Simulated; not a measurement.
# Majority and minority states of MnCu₂SnSe₄

MnCu₂SnSe₄ in the tetragonal space group I4̄2m, with a = 5.795 Å and c = 11.483 Å. An LDA calculation by the program (a plane-wave cutoff of 420 eV and 8 × 8 × 8 k-points); the density of states was taken on 12 × 12 × 12 k-points. Moments: Mn 3.9 μB, on a single atom of the cell; whether another order lies lower isn't shown here.

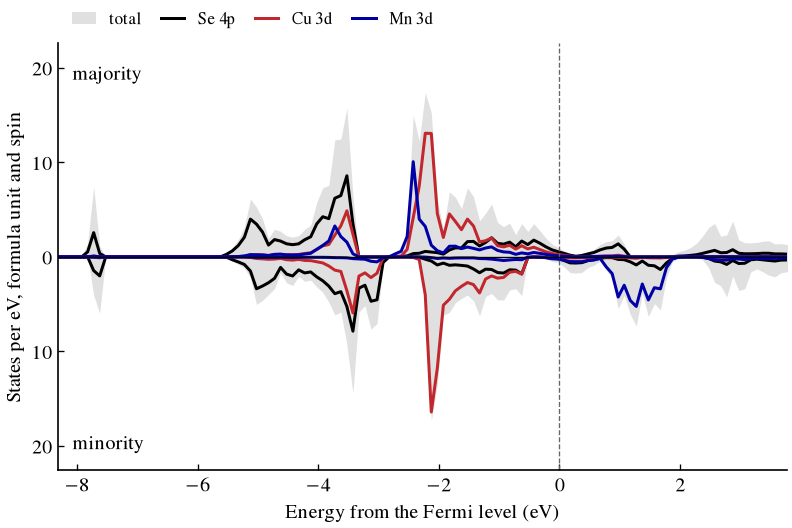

The net spin moment, the surplus of filled majority states, is 4.71 μB per formula unit. At the Fermi level the two spins have 0.91 (majority) and 0.70 (minority) states per eV and formula unit. Averaged over filled and empty states, the Mn 3d states of the two spins are centred at −2.5 and 0.9 eV, an exchange splitting of 3.4 eV. A measurement may find a gap here, which a calculation loses easily through its functional, its magnetic order or a cell that keeps atoms alike.

Spin–orbit coupling is left out; with Se and Sn it would split and shift some states. The run says nothing on whether this crystal structure is the stable one.

Run time: 5.1 min on 4 threads of Arm Neoverse V2, shared host (SCF, states at listed k-points, bands and DOS, LDA, spin-polarised, MnCu2SnSe4, 8 atoms, k-mesh 8×8×8, cutoff 420 eV, dense mesh 12×12×12).
